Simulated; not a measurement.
# TaN: single points about a listed cell

How do energy, forces, pressure and gap of TaN change under moves of single atoms, further strains and shifts, other functionals? Each case is one self-consistent run.

Method: DFT PBE, scalar-relativistic, plane waves, PAW.

1 further run of the same task is left out (set aside as unsound or not needed).

## Step 1: Starting point

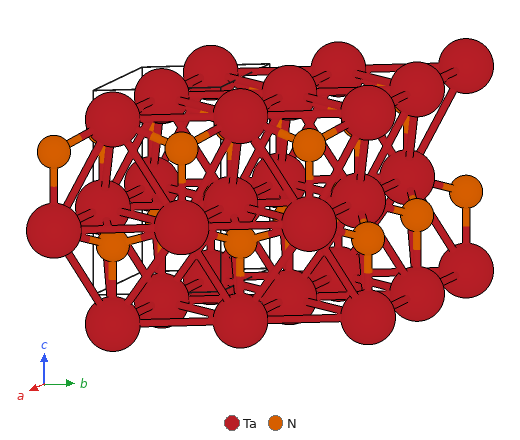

Start, viewed slightly off an axis; tantalum red, nitrogen orange. 3×3×1 cells are drawn. Atoms on the faces are drawn again on the opposite ones.

As a file:

```cif
data_structure
_symmetry_space_group_name_H-M 'P 1'
_symmetry_Int_Tables_number 1
_cell_length_a 3.0500
_cell_length_b 3.0500
_cell_length_c 4.9400
_cell_angle_alpha 90.000
_cell_angle_beta 90.000
_cell_angle_gamma 120.000
_cell_volume 39.80
loop_
_atom_site_label
_atom_site_type_symbol
_atom_site_fract_x
_atom_site_fract_y
_atom_site_fract_z
_atom_site_occupancy
Ta1 Ta 0.33333 0.66667 0.00000 1
Ta2 Ta 0.66667 0.33333 0.50000 1
N1 N 0.33333 0.66667 0.38500 1
N2 N 0.66667 0.33333 0.88500 1
```

The structure comes from the Crystallography Open Database.

## Step 2: Functional and cell changed: PBEsol

The change: strain xx, yy, zz, yz, xz, xy = -2.3, -2.3, +0.7, +0.0, +0.0, +0.0 %; atoms moved by 0.03 Å root mean square, at most 0.03 Å.

Input file input.yaml:

```yaml
crystal:
  lattice:
    - [2.9798510654, 0.0, 0.0]
    - [-1.4899255328, 2.5806267222, 0.0]
    - [0.0, 0.0, 4.97458]
  atoms:
    - { symbol: Ta, position: [0.3333333333, 0.6666666667, -0.0060728745] }
    - { symbol: Ta, position: [0.6666666667, 0.3333333333, 0.4939271255] }
    - { symbol: "N", position: [0.3333333333, 0.6666666667, 0.3910728745] }
    - { symbol: "N", position: [0.6666666667, 0.3333333333, 0.8910728745] }
basis:
  ecutwfc: 420
kpoints:
  mp_grid: { grid: [15, 15, 8] }
hamiltonian:
  xc: pbesol
scf:
  occupations: { method: gaussian, width: 0.1 }
output:
  forces: true
  stress: true
  eigenvalues: true
```

Started as:

```
$ dft run input.yaml --threads 1 --pin off --max-ram 1331MiB --backend cpu --events-out ev --progress --plain --runs-dir out
```

Standard output (excerpt; [...] marks lines left out):

```text
Warning: RAYON_NUM_THREADS=1 ignored (pool sized by the plan → 1); use --threads N
[...]
Pseudopotentials: kind: paw
Pseudopotential: Ta, paw, valence charge 13, recommended cutoff 420 eV (normal), Ta.paw
Pseudopotential: N, paw, valence charge 5, recommended cutoff 420 eV (normal), N.paw
Functional definition: PBEsol
[...]
Crystal: 4 atoms, lattice volume = 38.254 Å³
Basis set: ecut = 420 eV, 725 PW (Γ), exchange–correlation on 40×40×72 points (8 copies of the dense FFT grid, shifted against one another)
Bands: 22, of which v1, the nominal top of the filled ones, is band 18 counted from 1 (17 counted from 0)
Symmetry: 12 space group operations
Space group: P63mc (ITA 186), of the structure as read, at distance tolerance 3.4e-5 Å
k-points: 135 of 1800 (time reversal used)
[...]
SCF iter   1: F=—  HF=-20366.694519 eV  |F-HF|=—  |Δ(HF+E_count)|=         —  Δρ=3.58e-2  dr2=4.57e-1  ethr=1.77e-3  ⟨swp⟩=5.3  Hψ=13873  notcnv=0
[...]
SCF iter   6: F=-20366.568708 eV  HF=-20366.568708 eV  |F-HF|=2.10e-8  |Δ(HF+E_count)|=   1.09e-6  Δρ=1.93e-5  dr2=8.11e-8  ethr=2.78e-10  ⟨swp⟩=5.0  Hψ=14880  notcnv=0
[...]
SCF converged after 6 iterations
Free energy (F): -20366.568708 eV
[...]
E sigma→0 (E₀):  -20366.565148 eV
Entropy (-TS):   -0.007120 eV (-1.780 meV/atom)
Fermi energy:    23.526204 eV
[...]
--- Forces (eV/Å), atoms counted from 1 ---
  atom   1  Ta    -0.00000000    -0.00000000     4.94410942
  atom   2  Ta     0.00000000     0.00000000     4.94410942
  atom   3  N      0.00000000    -0.00000000    -4.94399408
  atom   4  N      0.00000000     0.00000000    -4.94399408
[...]
--- Stress (GPa, compression-positive) ---
      191.700003       0.000000      -0.000000
        0.000000     191.700003       0.000000
        0.000000       0.000000     103.686781
  P = ⅓ Tr σ = 162.3623 GPa (1623.623 kbar)
--- Band table (eV; the first three rows and the last of 135) ---
  k-point 0: bands = ["-44.6805", "-44.5797", "-12.4643", "-11.4158", "-11.4158", "-11.2328", "-11.2328", "-11.0427", "4.0701", "5.4979", "14.2619", "14.2619", "14.7282", "15.0694", "15.0694", "15.6208", "22.9224", "22.9224", "23.1416", "26.3604", "26.3604", "26.6716"]
[...]
```

Wall time 14 s (1 thread of an Arm CPU, shared host); peak memory 0.38 GiB.

## Step 3: A distortion that keeps the symmetry

The change: strain xx, yy, zz, yz, xz, xy = +3.4, +3.4, +1.9, +0.0, +0.0, +0.0 %; atoms moved by 0.10 Å root mean square, at most 0.10 Å.

Input file input.yaml:

```yaml
crystal:
  lattice:
    - [3.1536096275, 0.0, 0.0]
    - [-1.5768048138, 2.7311060511, 0.0]
    - [0.0, 0.0, 5.0337118]
  atoms:
    - { symbol: Ta, position: [0.3333333333, 0.6666666667, 0.020242915] }
    - { symbol: Ta, position: [0.6666666667, 0.3333333333, 0.520242915] }
    - { symbol: "N", position: [0.3333333333, 0.6666666667, 0.364757085] }
    - { symbol: "N", position: [0.6666666667, 0.3333333333, 0.864757085] }
basis:
  ecutwfc: 420
kpoints:
  mp_grid: { grid: [15, 15, 8] }
hamiltonian:
  xc: pbe
scf:
  occupations: { method: gaussian, width: 0.1 }
output:
  forces: true
  stress: true
  eigenvalues: true
```

Started as:

```
$ dft run input.yaml --threads 1 --pin off --max-ram 1331MiB --backend cpu --events-out ev --progress --plain --runs-dir out
```

Standard output (excerpt; [...] marks lines left out):

```text
Warning: RAYON_NUM_THREADS=1 ignored (pool sized by the plan → 1); use --threads N
[...]
Pseudopotentials: kind: paw
Pseudopotential: Ta, paw, valence charge 13, recommended cutoff 420 eV (normal), Ta.paw
Pseudopotential: N, paw, valence charge 5, recommended cutoff 420 eV (normal), N.paw
Functional definition: PBE
[...]
Crystal: 4 atoms, lattice volume = 43.355 Å³
Basis set: ecut = 420 eV, 845 PW (Γ), exchange–correlation on 48×48×72 points (8 copies of the dense FFT grid, shifted against one another)
Bands: 22, of which v1, the nominal top of the filled ones, is band 18 counted from 1 (17 counted from 0)
Symmetry: 12 space group operations
Space group: P63mc (ITA 186), of the structure as read, at distance tolerance 3.5e-5 Å
k-points: 135 of 1800 (time reversal used)
[...]
SCF iter   1: F=—  HF=-20632.004623 eV  |F-HF|=—  |Δ(HF+E_count)|=         —  Δρ=1.77e-2  dr2=1.27e-1  ethr=1.77e-3  ⟨swp⟩=5.2  Hψ=13571  notcnv=0
[...]
SCF iter   7: F=-20631.976851 eV  HF=-20631.976851 eV  |F-HF|=1.41e-9  |Δ(HF+E_count)|=   1.52e-8  Δρ=3.24e-6  dr2=5.35e-9  ethr=2.78e-10  ⟨swp⟩=4.8  Hψ=11150  notcnv=0
[...]
SCF converged after 7 iterations
Free energy (F): -20631.976851 eV
[...]
E sigma→0 (E₀):  -20631.973846 eV
Entropy (-TS):   -0.006009 eV (-1.502 meV/atom)
Fermi energy:    20.436236 eV
[...]
--- Forces (eV/Å), atoms counted from 1 ---
  atom   1  Ta    -0.00000000     0.00000000    -5.19402742
  atom   2  Ta    -0.00000000    -0.00000000    -5.19402742
  atom   3  N      0.00000000     0.00000000     5.19404906
  atom   4  N      0.00000000    -0.00000000     5.19404906
[...]
--- Stress (GPa, compression-positive) ---
       57.690271       0.000000       0.000000
        0.000000      57.690271      -0.000000
        0.000000      -0.000000     160.077406
  P = ⅓ Tr σ = 91.8193 GPa (918.193 kbar)
--- Band table (eV; the first three rows and the last of 135) ---
[... band rows left out ...]
[...]
```

Wall time 14 s (1 thread of an Arm CPU, shared host); peak memory 0.4 GiB.

## Step 4: A single atom displaced

Against the listed cell: atom 4 (N) moved by 0.04 Å.

Input file input.yaml:

```yaml
crystal:
  lattice:
    - [3.0500010905, 0.0, 0.0]
    - [-1.5250005453, 2.641378426, 0.0]
    - [0.0, 0.0, 4.94]
  atoms:
    - { symbol: Ta, position: [0.3333333333, 0.6666666667, 0.0] }
    - { symbol: Ta, position: [0.6666666667, 0.3333333333, 0.5] }
    - { symbol: "N", position: [0.3333333333, 0.6666666667, 0.385] }
    - { symbol: "N", position: [0.6814207598, 0.3333333333, 0.885] }
basis:
  ecutwfc: 420
kpoints:
  mp_grid: { grid: [15, 15, 8] }
hamiltonian:
  xc: pbe
scf:
  occupations: { method: gaussian, width: 0.1 }
output:
  forces: true
  stress: true
  eigenvalues: true
```

Started as:

```
$ dft run input.yaml --threads 1 --pin off --max-ram 1331MiB --backend cpu --events-out ev --progress --plain --runs-dir out
```

Standard output (excerpt; [...] marks lines left out):

```text
Warning: RAYON_NUM_THREADS=1 ignored (pool sized by the plan → 1); use --threads N
[...]
Pseudopotentials: kind: paw
Pseudopotential: Ta, paw, valence charge 13, recommended cutoff 420 eV (normal), Ta.paw
Pseudopotential: N, paw, valence charge 5, recommended cutoff 420 eV (normal), N.paw
Functional definition: PBE
[...]
Crystal: 4 atoms, lattice volume = 39.798 Å³
Basis set: ecut = 420 eV, 785 PW (Γ), exchange–correlation on 48×48×72 points (8 copies of the dense FFT grid, shifted against one another)
Bands: 22, of which v1, the nominal top of the filled ones, is band 18 counted from 1 (17 counted from 0)
Symmetry: 1 space group operations
Space group: P1 (ITA 1), of the structure as read, at distance tolerance 3.4e-5 Å
k-points: 901 of 1800 (time reversal used)
[...]
SCF iter   1: F=—  HF=-20630.015223 eV  |F-HF|=—  |Δ(HF+E_count)|=         —  Δρ=2.43e-2  dr2=2.24e-1  ethr=1.77e-3  ⟨swp⟩=5.3  Hψ=91793  notcnv=0
[...]
SCF iter   6: F=-20629.957838 eV  HF=-20629.957838 eV  |F-HF|=1.51e-9  |Δ(HF+E_count)|=   3.29e-7  Δρ=1.93e-5  dr2=9.64e-8  ethr=2.78e-10  ⟨swp⟩=4.7  Hψ=95137  notcnv=0
[...]
SCF converged after 6 iterations
Free energy (F): -20629.957838 eV
[...]
E sigma→0 (E₀):  -20629.954503 eV
Entropy (-TS):   -0.006670 eV (-1.667 meV/atom)
Fermi energy:    22.751613 eV
[...]
--- Forces (eV/Å), atoms counted from 1 ---
  atom   1  Ta     1.50537541     0.10590991     2.42234666
  atom   2  Ta    -0.10174332     0.00053809     2.36296555
  atom   3  N      0.06580058    -0.00364940    -2.34469331
  atom   4  N     -1.46943379    -0.10279966    -2.44042974
[...]
--- Stress (GPa, compression-positive) ---
      146.065369       6.860660       3.672409
        6.860660     145.867454       0.204498
        3.672410       0.204498     120.371936
  P = ⅓ Tr σ = 137.4349 GPa (1374.349 kbar)
--- Band table (eV; the first three rows and the last of 901) ---
[... band rows left out ...]
[...]
```

Run time: 84 s. Hardware: 1 thread of an Arm CPU, shared host; peak memory 0.94 GiB.

## Step 5: A change within a subgroup

The change: strain xx, yy, zz, yz, xz, xy = +3.9, +3.7, +6.8, -0.1, +0.0, +0.0 %; atoms moved by 0.15 Å root mean square, at most 0.21 Å.

Input file input.yaml:

```yaml
crystal:
  lattice:
    - [3.1692256331, 0.0, 0.0]
    - [-1.5846128166, 2.7395584621, -0.0015584133]
    - [0.0, -0.0029146, 5.2765622]
  atoms:
    - { symbol: Ta, position: [0.3515972601, 0.7031945202, 0.0369228492] }
    - { symbol: Ta, position: [0.6650197724, 0.3300395447, 0.4587546665] }
    - { symbol: "N", position: [0.321168919, 0.642337838, 0.3915031872] }
    - { symbol: "N", position: [0.6622140485, 0.324428097, 0.8828192971] }
basis:
  ecutwfc: 420
kpoints:
  mp_grid: { grid: [14, 14, 8] }
hamiltonian:
  xc: pbe
scf:
  occupations: { method: gaussian, width: 0.1 }
output:
  forces: true
  stress: true
  eigenvalues: true
  populations: true
```

Started as:

```
$ dft run input.yaml --threads 1 --pin off --max-ram 1331MiB --backend cpu --events-out ev --progress --plain --runs-dir out
```

Standard output (excerpt; [...] marks lines left out):

```text
Warning: RAYON_NUM_THREADS=1 ignored (pool sized by the plan → 1); use --threads N
[...]
Pseudopotentials: kind: paw
Pseudopotential: Ta, paw, valence charge 13, recommended cutoff 420 eV (normal), Ta.paw
Pseudopotential: N, paw, valence charge 5, recommended cutoff 420 eV (normal), N.paw
Functional definition: PBE
[...]
Crystal: 4 atoms, lattice volume = 45.813 Å³
Basis set: ecut = 420 eV, 889 PW (Γ), exchange–correlation on 48×48×72 points (8 copies of the dense FFT grid, shifted against one another)
Bands: 22, of which v1, the nominal top of the filled ones, is band 18 counted from 1 (17 counted from 0)
Symmetry: 2 space group operations
Space group: Cm (ITA 8), of the structure as read, at distance tolerance 3.6e-5 Å
k-points: 429 of 1568 (time reversal used)
[...]
SCF converged after 8 iterations
Free energy (F): -20632.594956 eV
[...]
E sigma→0 (E₀):  -20632.589971 eV
Entropy (-TS):   -0.009969 eV (-2.492 meV/atom)
Fermi energy:    18.979069 eV
[...]
--- Forces (eV/Å), atoms counted from 1 ---
  atom   1  Ta     0.00000000    -2.57115928    -2.79572547
  atom   2  Ta     0.00000000    -1.51400299     4.25192708
  atom   3  N     -0.00000000     1.81590717     2.31954992
  atom   4  N     -0.00000000     2.26927151    -3.77555792
[...]
--- Stress (GPa, compression-positive) ---
       72.711754      -0.000000       0.000000
       -0.000000      74.708687      -7.083934
        0.000000      -7.083934      57.928606
  P = ⅓ Tr σ = 68.4497 GPa (684.497 kbar)
--- Band table (eV; the first three rows and the last of 429) ---
[... band rows left out ...]
[...]
--- Löwdin populations: 4 sites ---
  site symbol       q [e]
     0     Ta     12.2735
     1     Ta     12.3187
     2      N      5.5229
     3      N      5.6816
  spilling = 0.005648 (of n_electrons = 36.000000)
```

It took 60 s on 1 thread of an Arm CPU, shared host; peak memory 0.63 GiB.

By site:

| atom | Löwdin electrons |
| --- | --- |
| Ta1 | 12.27 |
| Ta2 | 12.32 |
| N3 | 5.52 |
| N4 | 5.68 |

The Löwdin counts miss 0.20 of the 36 electrons, which the atomic orbitals do not span, so they are no charges.

## Step 6: One atom moved

Against the listed cell: atom 2 (Ta) moved by 0.38 Å.

Input file input.yaml:

```yaml
crystal:
  lattice:
    - [3.0500010905, 0.0, 0.0]
    - [-1.5250005453, 2.641378426, 0.0]
    - [0.0, 0.0, 4.94]
  atoms:
    - { symbol: Ta, position: [0.3333333333, 0.6666666667, 0.0] }
    - { symbol: Ta, position: [0.6325293322, 0.3264619211, 0.4265850202] }
    - { symbol: "N", position: [0.3333333333, 0.6666666667, 0.385] }
    - { symbol: "N", position: [0.6666666667, 0.3333333333, 0.885] }
basis:
  ecutwfc: 420
kpoints:
  mp_grid: { grid: [15, 15, 8] }
hamiltonian:
  xc: pbe
scf:
  occupations: { method: gaussian, width: 0.1 }
output:
  forces: true
  stress: true
  eigenvalues: true
  populations: true
```

Started as:

```
$ dft run input.yaml --threads 1 --pin off --max-ram 1331MiB --backend cpu --events-out ev --progress --plain --runs-dir out
```

Standard output:

```text
Warning: RAYON_NUM_THREADS=1 ignored (pool sized by the plan → 1); use --threads N
Engine: dft, aarch64-unknown-linux-gnu
Pseudopotentials: kind: paw
Pseudopotential: Ta, paw, valence charge 13, recommended cutoff 420 eV (normal), Ta.paw
Pseudopotential: N, paw, valence charge 5, recommended cutoff 420 eV (normal), N.paw
Functional definition: PBE
  parameter kappa = 0.804
  parameter beta = 0.06672455060314922
  exchange = pbe_x(kappa = kappa, mu = beta*pi^2/3)
  correlation = pbe_c(beta = beta)
Crystal: 4 atoms, lattice volume = 39.798 Å³
Basis set: ecut = 420 eV, 785 PW (Γ), exchange–correlation on 48×48×72 points (8 copies of the dense FFT grid, shifted against one another)
Bands: 22, of which v1, the nominal top of the filled ones, is band 18 counted from 1 (17 counted from 0)
Symmetry: 1 space group operations
Space group: P1 (ITA 1), of the structure as read, at distance tolerance 3.4e-5 Å
k-points: 901 of 1800 (time reversal used)
Non-local potential: Ta, projectors of the file, l = 0: 3, l = 1: 2, l = 2: 2, l = 3: 1
Non-local potential: N, projectors of the file, l = 0: 2, l = 1: 2, l = 2: 1
PAW form: soft (Blöchl's): semilocal exchange-correlation on the pseudo side does not see the compensation charge
PAW one-centre angular grid: Ta, 590 points (default); XC on 64 Gauss nodes
PAW one-centre angular grid: N, 110 points (default); XC on 64 Gauss nodes
Initial density: superposition of atomic densities (neutral atoms: chi_scale 0, normalization atom), corrected by the library's trained network
Initial wavefunctions: pseudopotential atomic-orbital guess
Functional: x = pbe(κ = 0.804, μ = 0.2195149727645171), c = pbe(β = 0.06672455060314922)
SCF iter   1: F=—  HF=-20628.400107 eV  |F-HF|=—  |Δ(HF+E_count)|=         —  Δρ=2.17e-2  dr2=1.43e-1  ethr=1.77e-3  ⟨swp⟩=5.5  Hψ=92583  notcnv=0
preconditioner: auto → Kerker (q_TF=auto, 2.683 Å⁻¹)  [metal: Δε(μ)=0.004 eV  Ē_g=10.469 eV  σ=0.100 eV  W_gap=0.02  n_scr=10 (ndim 8)  ℏωp=26.3 eV  f_vac=0.000  D(μ)=1.91/eV (n_scr^D=22)]
SCF iter   2: F=—  HF=-20628.372820 eV  |F-HF|=—  |Δ(HF+E_count)|=   2.73e-2  Δρ=9.39e-3  dr2=2.14e-2  ethr=3.97e-4  ⟨swp⟩=2.0  Hψ=29889  notcnv=0  defer=1
SCF iter   3: F=—  HF=-20628.370069 eV  |F-HF|=—  |Δ(HF+E_count)|=   2.75e-3  Δρ=3.56e-3  dr2=3.89e-3  ethr=5.95e-5  ⟨swp⟩=1.3  Hψ=22619  notcnv=0  defer=1
SCF iter   4: F=—  HF=-20628.369629 eV  |F-HF|=—  |Δ(HF+E_count)|=   4.40e-4  Δρ=6.29e-4  dr2=1.65e-4  ethr=1.08e-5  ⟨swp⟩=2.8  Hψ=33832  notcnv=0  defer=1
SCF iter   5: F=—  HF=-20628.369629 eV  |F-HF|=—  |Δ(HF+E_count)|=   4.25e-8  Δρ=2.10e-4  dr2=2.39e-5  ethr=4.60e-7  ⟨swp⟩=2.0  Hψ=26756  notcnv=0  defer=1
SCF iter   6: F=—  HF=-20628.369642 eV  |F-HF|=—  |Δ(HF+E_count)|=   1.33e-5  Δρ=7.13e-5  dr2=2.00e-6  ethr=6.64e-8  ⟨swp⟩=2.0  Hψ=28842  notcnv=0  defer=1
SCF iter   7: F=—  HF=-20628.369642 eV  |F-HF|=—  |Δ(HF+E_count)|=   1.16e-8  Δρ=1.98e-5  dr2=2.96e-7  ethr=5.56e-9  ⟨swp⟩=2.0  Hψ=28091  notcnv=0  defer=1
```

Run time: 79 s. Hardware: 1 thread of an Arm CPU, shared host.

It was stopped at the time limit.

## Step 7: Summary of results

```
step                                  case  energy (meV/atom)  pressure (GPa)  largest force (eV/Å)  gap on the mesh (eV)
   2   functional and cell changed: PBEsol                n/a           162.4                  4.94                  0.00
   3  a distortion that keeps the symmetry               +0.0            91.8                  5.19                  0.00
   4               a single atom displaced             +504.8           137.4                  2.85                  0.00
   5            a change within a subgroup            -154.0*            68.4                  4.51                  0.00
   6                        one atom moved            timeout
```

Energies are counted from step 3, with the smearing taken to zero; a star marks another k mesh, which can shift energies by itself, so starred rows don't rank against the others. Other atoms or functionals have another zero of energy (n/a). A gap of 0.00 means none on the mesh at this level.

**Reading.** Among the distorted cells of the listed formula and level the largest force, 5.19 eV/Å, comes in step 3, shared by 4 atoms. The distorted cells of the listed formula and level show no gap on the mesh. The runs treat Ta without spin-orbit coupling.
